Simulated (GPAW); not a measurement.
# A resonance of the F K edge of KF (Carobbiite, Fm-3m) against bond length

The cell was scaled uniformly, with the atoms at fixed fractional places, and the F K spectrum of atom 2 (6 K at 2.67 Å (octahedral, site symmetry m-3m) at V × 1) was computed each time (GPAW, PBE, full core hole (charged cell), 12-atom cell with 6.5 Å between holes, 3×3×3 k points, dipole transitions, Gaussian full width 0.9 eV up to 4 eV, rising linearly to 3.5 eV at 25 eV). One of the maxima over 12 eV that can be followed through the series is drawn at random; its energy counts from each run's own zero, the lowest empty level, and is refined by a parabola through three grid points.

| volume | nearest distance R (Å) | maximum (eV) |
| --- | --- | --- |
| V × 0.94 | 2.617 | 18.64 |
| V × 0.97 | 2.645 | ? |
| V × 1 | 2.672 | 18.13 |
| V × 1.03 | 2.698 | 17.89 |

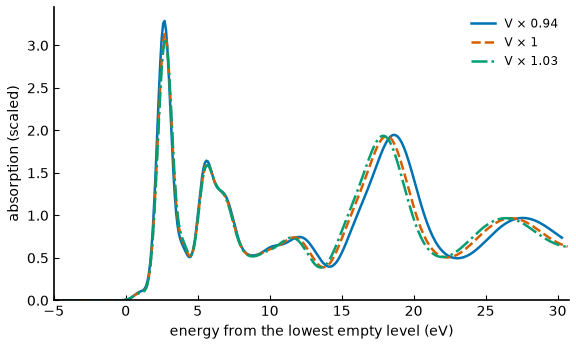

The spectra of the runs whose value is given.

**Question.** A scattering resonance should follow E = a + b/R². Fit this to the given rows and predict the maximum at V × 0.97.

With x = 1/R²: 0.14601, 0.14006 and 0.13738 Å⁻², mean 0.14115; the mean of E is 18.220 eV. Σ(x − x̄)(E − Ē) = 0.003383 and Σ(x − x̄)² = 3.902e-05, so b = 86.7 eV Å² and a = 18.220 − 86.7 × 0.14115 = 5.98 eV. The line passes the given rows within 0.00 eV. At R = 2.645 Å, x = 0.14294 and E = 18.38 eV. The run gives 18.38 eV: the interpolation misses by -0.00 eV, against a total move of 0.75 eV over the series. The offset a shouldn't be read as the rule's energy origin: the zero itself moves with volume. Over so small a range of R any smooth trend fits this form. The mesh is coarse (0.39 Å⁻¹ between points), so small maxima may be mesh ripples. Lifetime broadening is put in by hand, and intensities beyond about 20 eV depend on it and on the partial waves; weight that the partial waves miss at high energy is lost.

Wall times in the study that this comes from, which may hold more runs than are used here (GPAW, PBE, KF, cutoff 500 eV), all on 2 MPI ranks of Arm Neoverse V1, shared host:

| run | atoms | k-mesh | spectrum's k-mesh | empty bands | core hole | wall time |
| --- | --- | --- | --- | --- | --- | --- |
| SCF | 2 | 8×8×8 | – | – | – | 6.8 s |
| core-level spectrum | 12 | 3×2×3 | 3×3×3 | 139 | FCH | 3.7 min |
| core-level spectrum | 12 | 3×2×3 | 3×3×3 | 131 | FCH | 4.4 min |
| core-level spectrum | 12 | 3×2×3 | 3×3×3 | 135 | FCH | 3.5 min |
| core-level spectrum | 12 | 3×2×3 | 3×3×3 | 143 | FCH | 3.9 min |

[Hosts, paths, dates, database ids (printed as entryN), source tags and the programs' standing remarks are cut or masked in the printed files.]

[Lists of maxima count a maximum above −3 eV only where it reaches 4 % of the highest in the window and stands out from its surroundings by 2 % of it (1.5 % where it reaches 55 %); shoulders and weaker maxima are passed over, and of the rest the first, up to two pre-edge ones and the few strongest are named.]
